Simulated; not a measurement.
# Run report: Pt, field-gradient calculation

- system: Pt (Fm-3m, 1 atom in the cell)
- method: DFT, PBE, all-electron PAW with datasets made for the crystal, scalar-relativistic, no spin polarisation

The structure derives from an entry of the Crystallography Open Database. It belongs to a series of runs on one base structure; here: point nuclei, crystal datasets. Figures and captions count atoms from 1; the log counts them from 0 in places.

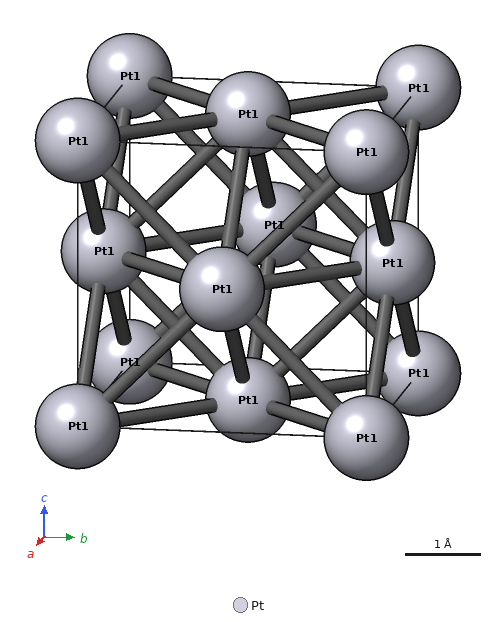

*The structure (ball-and-stick view of the cell 4 times as large as that of the calculation, set on its symmetry axes, seen slightly off an axis; atoms are numbered from 1 in the order of the input).*

Near neighbours in the crystal (not all of them lie inside the picture): Pt has 12 Pt at 2.77 Å.

Input
```yaml
crystal:
  lattice:
    - [0.0, 1.9579, 1.9579]
    - [1.9579, 0.0, 1.9579]
    - [1.9579, 1.9579, 0.0]
  atoms:
    - { symbol: Pt, position: [0.0, 0.0, 0.0] }
kpoints:
  mp_grid: { grid: [18, 18, 18] }
scf:
  occupations: { method: fermi_dirac, width: 0.03 }
hamiltonian:
  xc: pbe
  pseudopotentials: { kind: all_electron, datasets: crystal, nuclear_model: point }
output:
  forces: true
  stress: true
  eigenvalues: true
  efg: { contact_densities: true }
```

The program's output
```
hamiltonian.pseudopotentials.datasets: crystal makes datasets for this crystal and solves the spheres of its atoms anew in each pass: cutoff 280.0 eV, the density's 1120.0 eV; recipe 28287b3e6d88.33, for an error of 0.50 meV an atom under PBE, 0.5 meV for the cell; an energy difference from a run of another recipe may be off by several times the error for the cell, under r2SCAN by more, where some 0.1 meV an atom stays at smaller errors; Pt in spheres of 1.376 Å, 10 of its electrons in bands, 8 on its site; only band paths and densities of states list, in semicore columns, the levels of the semicore shells that are solved separately: 5s of Pt, 5p of Pt
Pt: output.efg is read without spin–orbit coupling, which moves field gradients at and beside such atoms by some per cent and up to a factor of two; PAW files take it under magnetization.noncollinear and magnetization.spin_orbit
Engine: dft, aarch64-unknown-linux-gnu
Pseudopotentials: kind: all_electron
Pseudopotential: Pt, paw, valence charge 18, recommended cutoff 280 eV (normal), crystal/all_electron/pbe/scalar/Pt, Koelling and Harmon's equation, point nucleus
Functional definition: PBE
  parameter kappa = 0.804
  parameter beta = 0.06672455060314922
  exchange = pbe_x(kappa = kappa, mu = beta*pi^2/3)
  correlation = pbe_c(beta = beta)
Crystal: 1 atoms, lattice volume = 15.011 Å³
Basis set: ecut = 280 eV, 169 PW (Γ), exchange–correlation on 32×32×32 points (8 copies of the dense FFT grid, shifted against one another)
Bands: 9, of which v1, the nominal top of the filled ones, is band 5 counted from 1 (4 counted from 0)
Symmetry: 48 space group operations
Space group: Fm-3m (ITA 225), of the structure as read, at distance tolerance 2.5e-5 Å
k-points: 195 of 5832
Non-local potential: Pt, projectors of the file, l = 0: 1, l = 1: 1, l = 2: 2
PAW form: soft (Blöchl's): semilocal exchange-correlation on the pseudo side does not see the compensation charge
PAW one-centre angular grid: Pt, 590 points (default); XC on its mesh's 1009 points in the sphere
Initial density: superposition of atomic densities (neutral atoms: chi_scale 0, normalization atom)
Initial wavefunctions: pseudopotential atomic-orbital guess
Functional: x = pbe(κ = 0.804, μ = 0.2195149727645171), c = pbe(β = 0.06672455060314922)
iter 1 solved again at ethr=1.54e-2 eV; its pass at ethr=1.00e-1 eV (dr2=1.54e0 eV) is discarded
SCF iter   1: F=—  HF=-501061.020124 eV  |F-HF|=—  |Δ(HF+E_count)|=         —  Δρ=1.04e-1  dr2=1.61e0  ethr=1.54e-2  ⟨swp⟩=2.3  Hψ=10318  notcnv=0
preconditioner: auto → none  [metal: Δε(μ)=0.009 eV  Ē_g=13.801 eV  σ=0.030 eV  W_gap=0.08  n_scr=0 (ndim 8)  ℏωp=30.3 eV  f_vac=0.000  D(μ)=2.11/eV (n_scr^D=26)]
iter 2 solved again at ethr=3.77e-5 eV; its pass at ethr=1.54e-2 eV (dr2=3.77e-3 eV) is discarded
SCF iter   2: F=—  HF=-501060.621281 eV  |F-HF|=—  |Δ(HF+E_count)|=   3.99e-1  Δρ=9.48e-3  dr2=3.73e-3  ethr=3.77e-5  ⟨swp⟩=3.3  Hψ=8399  notcnv=0  defer=8
SCF iter   3: F=—  HF=-501060.608507 eV  |F-HF|=—  |Δ(HF+E_count)|=   1.28e-2  Δρ=6.07e-3  dr2=4.20e-3  ethr=3.73e-5  ⟨swp⟩=3.0  Hψ=4564  notcnv=0  defer=1
SCF iter   4: F=—  HF=-501060.605403 eV  |F-HF|=—  |Δ(HF+E_count)|=   3.10e-3  Δρ=3.77e-4  dr2=1.32e-5  ethr=3.73e-5  ⟨swp⟩=2.0  Hψ=4685  notcnv=0  defer=2
SCF iter   5: F=—  HF=-501060.605857 eV  |F-HF|=—  |Δ(HF+E_count)|=   4.54e-4  Δρ=1.15e-4  dr2=3.92e-7  ethr=1.32e-7  ⟨swp⟩=3.0  Hψ=5078  notcnv=0
SCF iter   6: F=-501060.605857 eV  HF=-501060.605857 eV  |F-HF|=1.38e-8  |Δ(HF+E_count)|=   4.82e-7  Δρ=2.51e-5  dr2=2.03e-8  ethr=3.92e-9  ⟨swp⟩=2.0  Hψ=2790  notcnv=0
SCF 1 converged in 6 iterations: F = -501060.605862 eV  dr2 = 2.03e-8
  Residual-converged pass: ⟨swp⟩=3.0  Hψ=3680  notcnv=0  max |occ|·‖R‖ = 3.7e-6 eV (tolerance 3.7e-6 eV)  dr2=2.02e-8  dr2_onsite=1.09e-8  max |Δocc| = 3.2e-9
  greatest PAW one-centre occupation: 0.815 electrons in one spin orbital (limit 2), on the Pt atom at site 0 (counted from 0), in its partial waves of l = 2
```

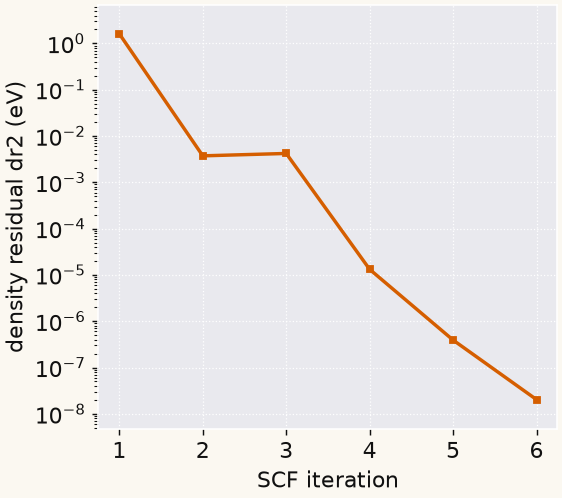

*Convergence of the self-consistent field: density residual dr2 against the SCF iteration.*

The residual falls almost steadily, with no more than small rises.

```
SCF converged after 6 iterations
Free energy (F): -501060.605862 eV
Harris-Foulkes:  -501060.605862 eV  (|F-HF|=1.38e-8)
Internal energy: -501060.599490 eV  (E = F + TS)
E sigma→0 (E₀):  -501060.602676 eV
Entropy (-TS):   -0.006372 eV (-6.372 meV/atom)
Past the cutoff: the bands carry plane waves up to 1.75 times it, of which those up to 1.5 times it add -0.000299 eV an atom, each by itself; the spheres take 0.000247 eV an atom off the energy for waves past 1.75 times it
By the cutoff:   a pressure is off by up to 0.008 GPa (1.2 times the spheres' own share and the shells' term, over an atom's volume, and 0.004 GPa: a bound that held against runs at twice the plane waves)
Past the cutoffs: a stress includes 0.0056 GPa for waves and charges beyond them, in addition to the slope of what the spheres take
In the spheres:  the bands' charges fall short by 6.4e-8 e at most (sound up to 1e-3), those of shells solved beside the bands by 3.7e-7 e (sound up to 5e-4)
Fermi energy:    29.063108 eV
--- Per-component energies (eV) ---
  E_band       = 253.876792
  E_kinetic    = 178.062689
  E_local      = -984.481586  (includes V_loc(G=0)·N_el)
  E_nonlocal   = 181.307315
  E_hartree    = 572.405012
  E_xc         = -87.747365
  E_vxc        = -99.904640  (∫ρ·V_xc dr)
  E_paw        = -503874.754546  (= ΣΔE_a)
  E_vpaw       = -5851.842027  (= ΣTr[D̂ρ^β])
  E_ewald      = -2731.320018
  E_smearing   = -0.006372  (= −TS)
  E_closure    = 5685.929008  (closes the sum)
  Σ components = -501060.605862   (vs F -501060.605862, Δ=0.00e0)
  The terms above E_closure are by the made datasets' own strengths, without shells solved beside the bands.
--- Forces (eV/Å), atoms counted from 1 ---
  atom   1  Pt     0.00000000    -0.00000000    -0.00000000
  max |Σ_I F_I| component: 1.11e-31 eV/Å
--- Stress (GPa, compression-positive) ---
       11.343309       0.000000      -0.000000
        0.000000      11.343309      -0.000000
        0.000000      -0.000000      11.343309
  P = ⅓ Tr σ = 11.3433 GPa (113.433 kbar)
  It holds what live shells' own plane waves past their cutoff add
--- PAW observables at the nuclei: V_zz in 10²¹ V/m², potentials from the cell's mean, atoms counted from 1 ---
  atom   1  Pt V_zz =    -0.000000   η = 0.0000   by run symmetry: forbidden
            electrostatic potential = -16138.590438 V   contact ρ = 14398310.913599 e/Å³
--- Band table (eV; the first three rows and the last of 195) ---
  k-point 0: bands = ["18.7658", "25.2287", "25.2287", "25.2287", "27.4056", "27.4056", "43.6472"]
  k-point 1: bands = ["18.8915", "25.1720", "25.2791", "25.2791", "27.3770", "27.3770", "43.8425"]
  k-point 2: bands = ["19.2569", "25.0263", "25.4109", "25.4109", "27.3158", "27.3158", "44.3750"]
  k-point 194: bands = ["23.2676", "24.0270", "24.9299", "27.1104", "29.5626", "36.2380", "36.6488"]
```

Summary

- outcome: converged
- space group (tolerance 0.01 Å): Fm-3m (225)
- electrons in bands (core shells apart): 10
- free energy: −501060.6059 eV
- Fermi energy: 29.063 eV
- pressure: 11.34 GPa
- field gradient V_zz (10²¹ V/m²): zero at all sites
- largest force (length of the vector): under 0.001 eV/Å
- hardware: 1 thread of an Arm (aarch64) CPU, shared host
- wall time: 6.2 s
- peak memory: 0.43 GiB

Notes

The program warns: the field gradients leave out spin–orbit coupling. Spin–orbit coupling is left out, which matters for Pt. The cell is under a pressure of 11.3 GPa at this level, so it is not at its equilibrium volume.
